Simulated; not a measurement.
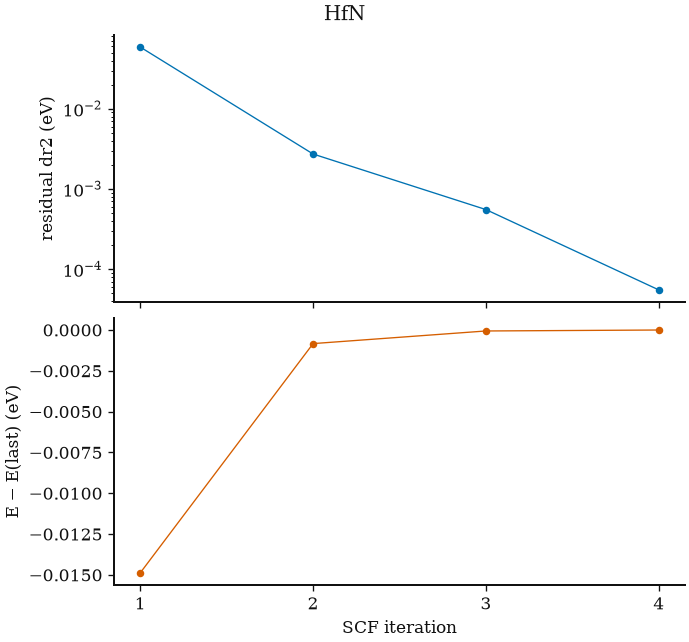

The plot shows the SCF iterations of a calculation: density residual dr2, Harris–Foulkes energy less its last value. The starting density is a sum of atomic densities corrected by a trained network.

Program: an electronic-structure code.

```
crystal:
  lattice:
    - [4.5477931172, 0.0, 0.0]
    - [0.0, 2.2738965586, -2.2738965586]
    - [0.0, 6.8216896758, 6.8216896758]
  atoms:
    - { symbol: Hf, position: [0.0, 1.0, 0.3333333333] }
    - { symbol: Hf, position: [0.5, 0.5, 0.5] }
    - { symbol: Hf, position: [0.0, 1.0, 0.6666666667] }
    - { symbol: Hf, position: [0.5, 0.5, 0.8333333333] }
    - { symbol: Hf, position: [0.0, 1.0, 0.0] }
    - { symbol: Hf, position: [0.5, 0.5, 0.1666666667] }
    - { symbol: "N", position: [0.5, 0.0, 0.3333333333] }
    - { symbol: "N", position: [0.0, 0.5, 0.5] }
    - { symbol: "N", position: [0.5, 0.0, 0.6666666667] }
    - { symbol: "N", position: [0.0, 0.5, 0.8333333333] }
    - { symbol: "N", position: [0.5, 0.0, 0.0] }
    - { symbol: "N", position: [0.0, 0.5, 0.1666666667] }
basis:
  ecutwfc: 420
kpoints:
  mp_grid: { grid: [13, 18, 6] }
hamiltonian:
  xc: pbe
scf:
  occupations: { method: gaussian, width: 0.15 }
output:
  forces: true
  stress: true
  eigenvalues: true
```

Launched with:
```bash
dft run input.yaml --threads 2 --pin off --max-ram 5120MiB --backend cpu --events-out ev --progress --plain --runs-dir out
```

Question: Did the calculation converge?

Answer: It was still iterating, at step 4, when the time limit ended it. The residual is still falling at the last step (down to 6 × 10⁻⁵).

The PBE single point behind this (12 atoms in its input) was stopped at its time limit after 60 s of wall time on 2 threads of Intel Xeon Platinum 8488C (Sapphire Rapids), with a peak memory of 2.7 GiB. The host was shared, and the program was a development build.
